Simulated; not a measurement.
## Single-point calculation of Ga₂Cu

System: Ga₂Cu (3 atoms in the cell).
Method: DFT PBEsol, scalar-relativistic, plane waves, PAW, no spin polarisation.

The structure derives from an entry of the Crystallography Open Database. It belongs to a series of runs on one base structure; here: the database's cell and atoms. Figures and captions count atoms from 1; the log counts them from 0 in places.

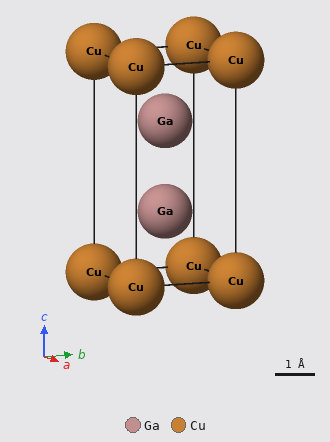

Fig. 1: The structure (spheres-only view of the cell of the calculation, seen slightly off an axis). An atom can appear more than once, as a periodic image.

The input
```yaml
crystal:
  lattice:
    - [2.83, 0.0, 0.0]
    - [0.0, 2.83, 0.0]
    - [0.0, 0.0, 5.839]
  atoms:
    - { symbol: Ga, position: [0.5, 0.5, 0.295] }
    - { symbol: Ga, position: [0.5, 0.5, 0.705] }
    - { symbol: Cu, position: [0.0, 0.0, 0.0] }
basis:
  ecutwfc: 420
kpoints:
  mp_grid: { grid: [14, 14, 8] }
hamiltonian:
  xc: pbesol
scf:
  occupations: { method: gaussian, width: 0.1 }
output:
  forces: true
  stress: true
  eigenvalues: true
  populations: true
  write_density: true
  write_potential: true
  elf: true
  volumetric_format: npy
```

Launched with:
```bash
dft run input.yaml --threads 1 --pin off --max-ram 2560MiB --backend cpu --events-out ev --progress --plain --runs-dir out
```

What the program printed
```
Engine: dft, x86_64-unknown-linux-gnu
Pseudopotentials: kind: paw
Pseudopotential: Ga, paw, valence charge 13, recommended cutoff 420 eV (normal), Ga.paw
Pseudopotential: Cu, paw, valence charge 19, recommended cutoff 420 eV (normal), Cu.paw
Functional definition: PBEsol
  exchange = pbesol_x
  correlation = pbesol_c
Crystal: 3 atoms, lattice volume = 46.764 Å³
Basis set: ecut = 420 eV, 927 PW (Γ), exchange–correlation on 40×40×80 points (8 copies of the dense FFT grid, shifted against one another)
Bands: 27, of which v1, the nominal top of the filled ones, is band 23 counted from 1 (22 counted from 0)
Symmetry: 16 space group operations
Space group: P4/mmm (ITA 123), of the structure as read, at distance tolerance 3.6e-5 Å
k-points: 180 of 1568
Non-local potential: Ga, projectors of the file, l = 0: 2, l = 1: 2, l = 2: 3, l = 3: 1
Non-local potential: Cu, projectors of the file, l = 0: 3, l = 1: 2, l = 2: 3, l = 3: 1
PAW form: soft (Blöchl's): semilocal exchange-correlation on the pseudo side does not see the compensation charge
PAW frozen core: Ga, regenerated for the run's functional, and the local potential with it (the file was generated under x = pbe(κ = 0.804, μ = 0.2195149727645171), c = pbe(β = 0.06672455060314922))
PAW frozen core: Cu, regenerated for the run's functional, and the local potential with it (the file was generated under x = pbe(κ = 0.804, μ = 0.2195149727645171), c = pbe(β = 0.06672455060314922))
PAW one-centre angular grid: Ga, 590 points (default); XC on 64 Gauss nodes
PAW one-centre angular grid: Cu, 590 points (default); XC on 64 Gauss nodes
Initial density: superposition of atomic densities (neutral atoms: chi_scale 0, normalization atom), corrected by the library's trained network
Initial wavefunctions: pseudopotential atomic-orbital guess
Functional: x = pbesol(κ = 0.804, μ = 0.12345679012345678), c = pbesol(β = 0.046)
SCF iter   1: F=—  HF=-14075.403957 eV  |F-HF|=—  |Δ(HF+E_count)|=         —  Δρ=1.22e-2  dr2=4.29e-2  ethr=1.77e-3  ⟨swp⟩=5.1  Hψ=17541  notcnv=0
preconditioner: auto → Kerker (q_TF=auto, 2.711 Å⁻¹)  [metal: Δε(μ)=0.044 eV  Ē_g=14.240 eV  σ=0.100 eV  W_gap=0.24  n_scr=16 (ndim 8)  ℏωp=33.0 eV  f_vac=0.005  D(μ)=1.23/eV (n_scr^D=4)]
SCF iter   2: F=—  HF=-14075.396617 eV  |F-HF|=—  |Δ(HF+E_count)|=   7.34e-3  Δρ=1.20e-3  dr2=8.69e-4  ethr=9.53e-5  ⟨swp⟩=2.0  Hψ=8098  notcnv=0  defer=27
SCF iter   3: F=—  HF=-14075.396186 eV  |F-HF|=—  |Δ(HF+E_count)|=   4.31e-4  Δρ=1.48e-3  dr2=1.12e-3  ethr=1.93e-6  ⟨swp⟩=2.1  Hψ=8504  notcnv=0  defer=27
SCF iter   4: F=—  HF=-14075.395940 eV  |F-HF|=—  |Δ(HF+E_count)|=   2.46e-4  Δρ=2.68e-4  dr2=9.29e-5  ethr=1.93e-6  ⟨swp⟩=2.1  Hψ=5884  notcnv=0  defer=31
SCF iter   5: F=—  HF=-14075.395953 eV  |F-HF|=—  |Δ(HF+E_count)|=   1.27e-5  Δρ=2.40e-4  dr2=2.82e-5  ethr=2.06e-7  ⟨swp⟩=2.0  Hψ=8066  notcnv=0  defer=31
SCF iter   6: F=—  HF=-14075.395934 eV  |F-HF|=—  |Δ(HF+E_count)|=   1.93e-5  Δρ=7.44e-5  dr2=5.22e-6  ethr=6.28e-8  ⟨swp⟩=2.0  Hψ=7931  notcnv=0  defer=31
SCF iter   7: F=—  HF=-14075.395936 eV  |F-HF|=—  |Δ(HF+E_count)|=   2.00e-6  Δρ=2.72e-5  dr2=8.34e-7  ethr=1.16e-8  ⟨swp⟩=2.9  Hψ=8811  notcnv=0  defer=31
SCF iter   8: F=-14075.395935 eV  HF=-14075.395935 eV  |F-HF|=2.32e-8  |Δ(HF+E_count)|=   1.16e-7  Δρ=6.48e-6  dr2=3.26e-8  ethr=2.22e-10  ⟨swp⟩=7.4  Hψ=32979  notcnv=0
SCF 1 converged in 8 iterations: F = -14075.395935 eV  dr2 = 3.26e-8
  greatest PAW one-centre occupation: 1.000 electrons in one spin orbital (limit 2), on the Cu atom at site 2 (counted from 0), in its partial waves of l = 0
```

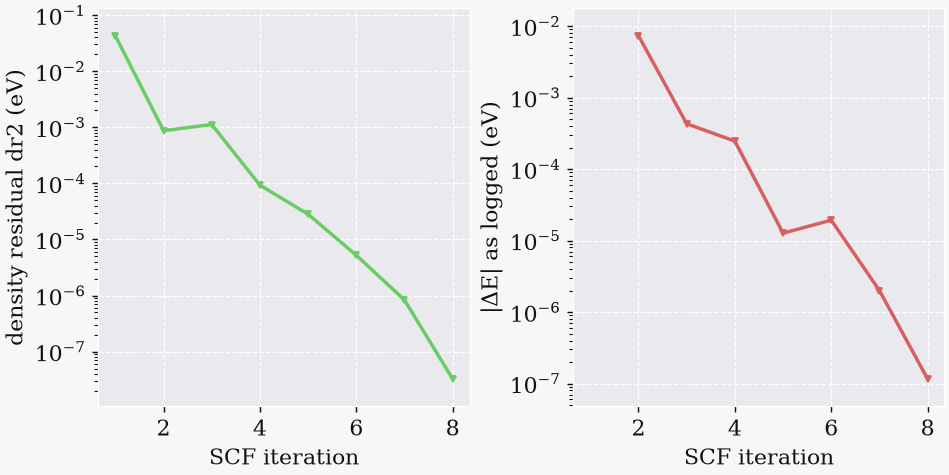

Fig. 2: Convergence of the self-consistent field: density residual dr2 and size of the energy change against the SCF iteration. The residual falls almost steadily, with no more than small rises.

```
SCF converged after 8 iterations
Free energy (F): -14075.395935 eV
Harris-Foulkes:  -14075.395935 eV  (|F-HF|=2.32e-8)
Internal energy: -14075.389593 eV  (E = F + TS)
E sigma→0 (E₀):  -14075.392764 eV
Entropy (-TS):   -0.006342 eV (-2.114 meV/atom)
Fermi energy:    12.135630 eV
--- Per-component energies (eV) ---
  E_band       = -468.785710
  E_kinetic    = 531.268682
  E_local      = -8566.406284  (includes V_loc(G=0)·N_el)
  E_nonlocal   = 1240.898919
  E_hartree    = 3912.638245
  E_xc         = -226.827322
  E_vxc        = -232.461916  (∫ρ·V_xc dr)
  E_paw        = -5522.526639  (= ΣΔE_a)
  E_vpaw       = -1267.362487  (= ΣTr[D̂ρ^β])
  E_aug_tail   = 0.000068  (compensation charges beyond the density's cutoff)
  E_ewald      = -5446.367420
  E_core_change = 1.932158  (= ΣΔE_core)
  E_smearing   = -0.006342  (= −TS)
  E_closure    = -0.000000  (closes the sum)
  Σ components = -14075.395935   (vs F -14075.395935, Δ=0.00e0)
--- Forces (eV/Å), atoms counted from 1 ---
  atom   1  Ga     0.00000000     0.00000000    -1.04378246
  atom   2  Ga     0.00000000     0.00000000     1.04378246
  atom   3  Cu     0.00000000     0.00000000     0.00000000
  max |Σ_I F_I| component: 0.00e0 eV/Å
--- Stress (GPa, compression-positive) ---
       -4.879863       0.000000       0.000000
        0.000000      -4.879863       0.000000
        0.000000       0.000000      -1.339572
  P = ⅓ Tr σ = -3.6998 GPa (-36.998 kbar)
--- Band table (eV; the first three rows and the last of 180) ---
  k-point 0: bands = ["-100.7748", "-58.3368", "-58.2686", "-58.2686", "-3.1112", "-3.0269", "-2.9695", "-2.7753", "-2.7753", "-2.6600", "-2.6324", "-2.6082", "-2.5685", "-2.5685", "0.8265", "4.7276", "5.9569", "8.1276", "8.8949", "8.9385", "8.9385", "9.2853", "18.4279", "18.7188", "18.7188", "20.9836", "22.5735"]
  k-point 1: bands = ["-100.7748", "-58.3368", "-58.2686", "-58.2686", "-3.1054", "-3.0261", "-2.9703", "-2.7743", "-2.7743", "-2.6644", "-2.6322", "-2.6084", "-2.5696", "-2.5696", "0.8956", "4.1567", "6.5870", "8.1276", "8.9374", "8.9374", "8.9572", "9.2853", "17.2818", "18.8063", "18.8063", "22.1991", "22.3276"]
  k-point 2: bands = ["-100.7748", "-58.3369", "-58.2686", "-58.2686", "-3.0909", "-3.0239", "-2.9725", "-2.7717", "-2.7717", "-2.6757", "-2.6315", "-2.6091", "-2.5722", "-2.5722", "1.1033", "3.3250", "7.4829", "8.1276", "8.9347", "8.9347", "9.2408", "9.2853", "15.5287", "19.0658", "19.0658", "21.5574", "21.5574"]
  k-point 179: bands = ["-100.7728", "-58.3341", "-58.2836", "-58.2836", "-2.9400", "-2.9299", "-2.9250", "-2.9250", "-2.8978", "-2.6918", "-2.6918", "-2.5134", "-2.4962", "-2.4511", "7.0822", "7.9009", "7.9009", "8.9097", "9.6268", "9.6278", "11.2785", "11.2785", "12.2177", "12.2177", "13.1655", "15.1093", "15.4148"]
--- Löwdin populations: 3 sites ---
  site symbol       q [e]
     0     Ga     13.3164
     1     Ga     13.3164
     2     Cu     18.2402
  spilling = 0.002820 (of n_electrons = 45.000000)
```

File populations.tsv
```
# site	symbol	l	j	q
# orbitals = lowdin
# n_electrons = 45.000000
# spilling = 0.002820
0	Ga	0_4S	-	1.172413
0	Ga	1_4P	-	2.158970
0	Ga	2_3D	-	9.985036
1	Ga	0_4S	-	1.172413
1	Ga	1_4P	-	2.158970
1	Ga	2_3D	-	9.985036
2	Cu	0_3S	-	1.987819
2	Cu	0_4S	-	0.559884
2	Cu	1_3P	-	5.996800
2	Cu	2_3D	-	9.695745
```

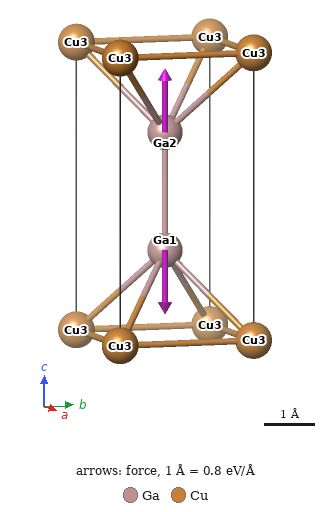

Fig. 3: Forces on the atoms as pink arrows (ball-and-stick view of the cell of the calculation, seen slightly off an axis; atoms are numbered from 1 in the order of the input). The largest act on Ga1, Ga2 (1.04 eV/Å). The geometry is not a stationary point of this energy.

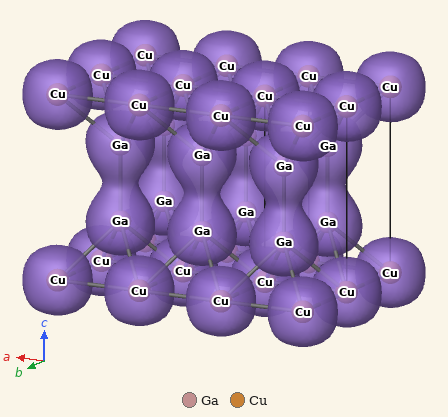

Fig. 4: Isosurface of the valence charge density (pseudo) at 0.3 e/Å³ (purple), seen at an oblique angle. Sticks mark near contacts. The outline is the cell set on symmetry axes. At this value the density breaks into separate islands; it holds about 85 % of the electrons treated as valence (semicore included). It is pinched off along the Ga–Cu (2.64 Å) and Cu–Cu (2.83 Å) contacts. On the grid the lowest density along these lines, outside the cores, is 0.44 e/Å³ (Ga–Ga, 2.39 Å), 0.26 e/Å³ (Ga–Cu, 2.64 Å) and 0.2 e/Å³ (Cu–Cu, 2.83 Å). In a PAW calculation such maps are meaningful between the atoms, not at the nuclei.

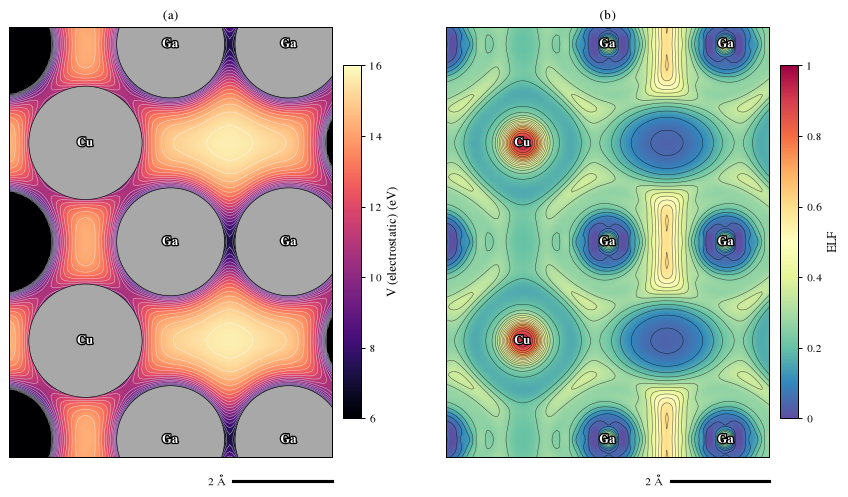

Fig. 5: (a) electrostatic potential (local pseudopotential plus Hartree) felt by an electron; (b) electron localisation function on the (110) plane of the conventional cell. Grey discs, where drawn, cover atomic cores. Atoms in the plane: Ga and Cu. Ga–Ga (2.39 Å): the ELF is about 0.60 at the midpoint, as expected for nearly free electrons, as in a simple metal. Ga–Cu (2.64 Å): the ELF is about 0.35 at the midpoint (nearly free electrons, as in a simple metal). The strong features right at Ga and Cu lie inside the PAW spheres (semicore, d or f shells) and say nothing about bonding. Outside the cores the potential energy rises away from the atoms and is highest about 2.3 Å from the nearest atoms; outside the discs it spans about 9 eV, and its zero is arbitrary.

Key numbers

```tsv
quantity	value
outcome	converged
space group (tolerance 0.01 Å)	P4/mmm (123)
electrons treated	45
free energy	−14075.3959 eV
Fermi energy	12.136 eV
gap on the k-point mesh	none (metallic)
pressure	−3.70 GPa
largest force (length of the vector)	1.044 eV/Å
hardware	1 thread of Intel Xeon (Granite Rapids), 16 GiB of memory available, shared host
wall time	7.4 s
peak memory	0.51 GiB
```
